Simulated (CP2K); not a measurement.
# HF/cc-pVTZ run of HCN (hydrogen cyanide)

Aim: the vertical ionisation energy of HCN (hydrogen cyanide) at HF/cc-pVTZ, from 2 runs. 

The calculation is run with CP2K 2026.2.

3 further runs of the same task are left out: 1 that didn't finish, 2 set aside as unsound or not needed.

**The experiment to reproduce.**

From NIST CCCBDB, for the gas: vertical ionisation energy 13.61 eV; dipole moment 2.98 D.

The results are compared with them further down.

### 1 Starting point

HCN has 3 atoms, charge 0, and is taken as a singlet. SMILES: `C#N`. Geometry: relaxed at PBE0-D4/def2-TZVP.

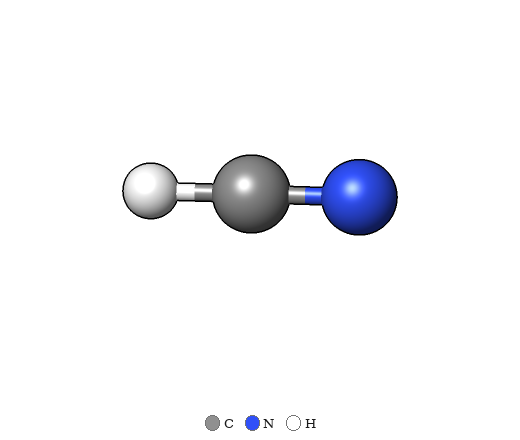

The structure, seen from a chosen angle (carbon grey, nitrogen blue, hydrogen white).

### 2 A single-point energy at HF/cc-pVTZ

The input, calc.inp:

```
&GLOBAL
 PROJECT_NAME calc
 RUN_TYPE ENERGY
 PRINT_LEVEL MEDIUM
&END GLOBAL

&FORCE_EVAL
 METHOD QUICKSTEP
 &DFT
  BASIS_SET_FILE_NAME ./cc_pvtz.basis
  POTENTIAL_FILE_NAME POTENTIAL
  CHARGE 0
  MULTIPLICITY 1
  &QS
   METHOD GAPW
   EPS_DEFAULT 1.0E-10
  &END QS
  &MGRID
   CUTOFF 280
   REL_CUTOFF 50
   NGRIDS 4
  &END MGRID
  &POISSON
   PERIODIC NONE
   POISSON_SOLVER MULTIPOLE
  &END POISSON
  &SCF
   SCF_GUESS ATOMIC
   EPS_SCF 1.0E-07
   MAX_SCF 80
   ADDED_MOS 5
   &DIAGONALIZATION
    ALGORITHM STANDARD
   &END DIAGONALIZATION
   &MIXING
    METHOD DIRECT_P_MIXING
    ALPHA 0.4
   &END MIXING
  &END SCF
  &XC
   &XC_FUNCTIONAL NONE
   &END XC_FUNCTIONAL
   &HF
    FRACTION 1
    &SCREENING
     EPS_SCHWARZ 1.0E-10
     SCREEN_ON_INITIAL_P F
    &END SCREENING
    &INTERACTION_POTENTIAL
     POTENTIAL_TYPE COULOMB
    &END INTERACTION_POTENTIAL
    &MEMORY
     MAX_MEMORY 1050
    &END MEMORY
   &END HF
  &END XC
  &PRINT
   &MOMENTS
    PERIODIC F
    REFERENCE COM
    MAX_MOMENT 1
   &END MOMENTS
   &MO ON
    ENERGIES T
    OCCUPATION_NUMBERS T
    NDIGITS 6
    &EACH
     QS_SCF 0
    &END EACH
    ADD_LAST NUMERIC
   &END MO
   &LOWDIN ON
   &END LOWDIN
   &HIRSHFELD OFF
   &END HIRSHFELD
   &MO_MOLDEN ON
    NDIGITS 8
   &END MO_MOLDEN
  &END PRINT
 &END DFT
 &SUBSYS
  &CELL
   ABC [angstrom] 7.5 9.1 7.5
   PERIODIC NONE
  &END CELL
  &COORD
   SCALED T
   C    0.49888000   0.49597802   0.49887333
   N    0.53322667   0.61525275   0.53364667
   H    0.46677333   0.38474725   0.46635333
  &END COORD
  &KIND C
   BASIS_SET cc-pVTZ
   POTENTIAL ALL
   LEBEDEV_GRID 194
   RADIAL_GRID 100
  &END KIND
  &KIND N
   BASIS_SET cc-pVTZ
   POTENTIAL ALL
   LEBEDEV_GRID 194
   RADIAL_GRID 100
  &END KIND
  &KIND H
   BASIS_SET cc-pVTZ
   POTENTIAL ALL
   LEBEDEV_GRID 194
   RADIAL_GRID 100
  &END KIND
 &END SUBSYS
&END FORCE_EVAL
```

Launch:

```
OMP_NUM_THREADS=1 cp2k.psmp calc.inp > calc.out
```

What it wrote, shortened:

```text
CP2K| version string:                                       CP2K version 2026.2
[...]
 GLOBAL| Method name                                                        CP2K
[...]
 GLOBAL| Run type                                                         ENERGY
[...]
 DFT| Spin restricted Kohn-Sham (RKS) calculation                            RKS
 DFT| Multiplicity                                                             1
[...]
 DFT| Charge                                                                   0
[...]
 QS| Method:                                                                GAPW
[...]
 QS| Density cutoff [a.u.]:                                                140.0
[...]
 QS| Relative density cutoff [a.u.]:                                        25.0
[...]
                             - Atoms:                                          3
[...]
                             - Spherical basis functions:                     74
[...]
 Number of electrons:                                                         14
[...]
     1 P_Mix/Diag. 0.40E+00    5.9     0.76176235       -93.1246537410 -9.31E+01
[...]
    17 DIIS/Diag.  0.12E-06    0.2     0.00000006       -92.9090598450 -8.53E-14
  *** SCF run converged in    17 steps ***
[...]
  Overlap energy of the core charge distribution:               0.00003587405272
  Self energy of the core charge distribution:                -78.32279732110520
  Core Hamiltonian energy:                                    -14.60084229028998
  Hartree energy:                                              29.05736305492569
  Exchange-correlation energy:                                  0.00000000000000
  Hartree-Fock Exchange energy:                               -12.05567671227570
[...]
                     Mulliken Population Analysis
 #  Atom  Element  Kind  Atomic population                           Net charge
       1     C        1          6.078610                             -0.078610
       2     N        2          7.122263                             -0.122263
       3     H        3          0.799127                              0.200873
 # Total charge                             14.000000                 -0.000000
[...]
  Dipole moment [Debye]
    X= -0.7402867E+00 Y= -0.3091230E+01 Z= -0.7496284E+00  Total=      3.2658341
 ENERGY| Total FORCE_EVAL ( QS ) energy [hartree]            -92.909059845005402
[...]
```

Run time: 9.9 s. Hardware: 1 thread of Intel Xeon Platinum 8375C at 2.90GHz (Ice Lake), shared host; peak memory 0.41 GiB.

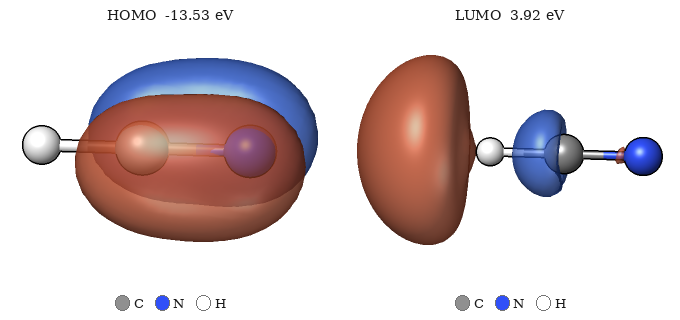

Frontier orbitals of this run, surfaces at ±0.2 Å^-3/2.

### 3 The doublet cation at the same level

The input, gas.inp:

```
&GLOBAL
 PROJECT gas
 RUN_TYPE ENERGY
 PRINT_LEVEL MEDIUM
&END GLOBAL
&FORCE_EVAL
 METHOD Quickstep
 &DFT
  BASIS_SET_FILE_NAME ./cc_pvtz.basis
  POTENTIAL_FILE_NAME POTENTIAL
  CHARGE 1
  MULTIPLICITY 2
  LSD T
  &QS
   METHOD GAPW
   EPS_DEFAULT 1.0E-10
  &END QS
  &MGRID
   CUTOFF 280
   REL_CUTOFF 50
   NGRIDS 4
  &END MGRID
  &POISSON
   PERIODIC NONE
   POISSON_SOLVER MULTIPOLE
  &END POISSON
  &SCF
   SCF_GUESS ATOMIC
   EPS_SCF 1.0E-06
   MAX_SCF 40
   &OT
    MINIMIZER DIIS
    PRECONDITIONER FULL_ALL
   &END OT
   &OUTER_SCF
    EPS_SCF 1.0E-06
    MAX_SCF 5
   &END OUTER_SCF
  &END SCF
  &XC
   &XC_FUNCTIONAL NONE
   &END XC_FUNCTIONAL
   &HF
    FRACTION 1
    &SCREENING
     EPS_SCHWARZ 1.0E-10
    &END SCREENING
    &MEMORY
     MAX_MEMORY 1050
    &END MEMORY
   &END HF
  &END XC
  &PRINT
   &MOMENTS
    PERIODIC F
    REFERENCE COM
    MAX_MOMENT 1
   &END MOMENTS
   &MO_CUBES
    NLUMO 1
    NHOMO -1
    WRITE_CUBE F
   &END MO_CUBES
   &LOWDIN ON
   &END LOWDIN
   &HIRSHFELD OFF
   &END HIRSHFELD
  &END PRINT
 &END DFT
 &SUBSYS
  &CELL
   ABC 7.5 9.1 7.5
   PERIODIC NONE
  &END CELL
  &COORD
   C     -0.005600    -0.024400    -0.005600
   N      0.252000     1.061000     0.255200
   H     -0.246400    -1.036600    -0.249500
  &END COORD
  &TOPOLOGY
   &CENTER_COORDINATES
   &END CENTER_COORDINATES
  &END TOPOLOGY
  &KIND C
   BASIS_SET cc-pVTZ
   POTENTIAL ALL
   LEBEDEV_GRID 194
   RADIAL_GRID 100
  &END KIND
  &KIND N
   BASIS_SET cc-pVTZ
   POTENTIAL ALL
   LEBEDEV_GRID 194
   RADIAL_GRID 100
  &END KIND
  &KIND H
   BASIS_SET cc-pVTZ
   POTENTIAL ALL
   LEBEDEV_GRID 194
   RADIAL_GRID 100
  &END KIND
 &END SUBSYS
&END FORCE_EVAL
```

Launch:

```
OMP_NUM_THREADS=1 cp2k.psmp -i gas.inp -o gas.out
```

What it wrote, shortened:

```text
CP2K| version string:                                       CP2K version 2026.2
[...]
 GLOBAL| Method name                                                        CP2K
[...]
 GLOBAL| Run type                                                         ENERGY
[...]
 DFT| Spin unrestricted (spin-polarized) Kohn-Sham calculation               UKS
 DFT| Multiplicity                                                             2
[...]
 DFT| Charge                                                                   1
[...]
 QS| Method:                                                                GAPW
[...]
 QS| Density cutoff [a.u.]:                                                140.0
[...]
 QS| Relative density cutoff [a.u.]:                                        25.0
[...]
                             - Atoms:                                          3
[...]
                             - Spherical basis functions:                     74
[...]
 Number of electrons:                                                          7
[...]
     1 OT DIIS     0.15E+00    6.1     0.33662432       -79.2650115635 -7.93E+01
[...]
    24 OT DIIS     0.15E+00    0.3     0.00000093       -92.4674853892 -1.20E-09
  *** SCF run converged in    24 steps ***
[...]
  Overlap energy of the core charge distribution:               0.00003587409607
  Self energy of the core charge distribution:                -78.32279732110520
  Core Hamiltonian energy:                                    -14.87588790284671
  Hartree energy:                                              29.60443050776710
  Exchange-correlation energy:                                  0.00000000000000
  Hartree-Fock Exchange energy:                               -11.80998907977465
[...]
                     Mulliken Population Analysis
 #  Atom  Element  Kind  Atomic population (alpha,beta) Net charge  Spin moment
       1     C        1         2.970683     2.597980     0.431336     0.372703
       2     N        2         3.690986     3.052177     0.256837     0.638808
       3     H        3         0.338331     0.349843     0.311826    -0.011512
 # Total charge and spin        7.000000     6.000000     1.000000     1.000000
[...]
  Dipole moment [Debye]
    X= -0.8500062E+00 Y= -0.3552604E+01 Z= -0.8581000E+00  Total=      3.7523118
[...]
 HOMO - LUMO gap [eV] :   13.148825
 ENERGY| Total FORCE_EVAL ( QS ) energy [hartree]            -92.467485389206786
[...]
```

Wall time 28 s (1 thread of Intel Xeon Platinum 8375C at 2.90GHz (Ice Lake), shared host); peak memory 0.42 GiB.

### 4 Results

Level: HF/cc-pVTZ.

| quantity | value |
| --- | --- |
| singlet HCN: total energy | -92.90906 Eh |
| singlet HCN: dipole moment | 3.27 D |
| singlet HCN: HOMO energy | -13.53 eV |
| singlet HCN: LUMO energy | 3.92 eV |
| singlet HCN: HOMO–LUMO gap | 17.45 eV |
| doublet cation: total energy | -92.46749 Eh |
| doublet cation: HOMO energy (highest over α and β) | -23.93 eV |
| doublet cation: LUMO energy (lowest over α and β) | -10.78 eV |
| doublet cation: ⟨S²⟩ | 0.756 |
| vertical ionisation energy (to the doublet cation) | 12.016 eV |

What this shows: Removing an electron at fixed nuclei costs 12.02 eV (1159 kJ/mol). −ε(HOMO) before ionisation, 13.53 eV, is 1.51 eV above this ionisation energy. The measured vertical value is 13.61 eV (NIST CCCBDB): this level is 1.59 eV (12 %) too low. At HF/cc-pVTZ: Experiment gives 2.98 D for the dipole moment (NIST CCCBDB), so the computed value is 0.29 D (10 %) too high.
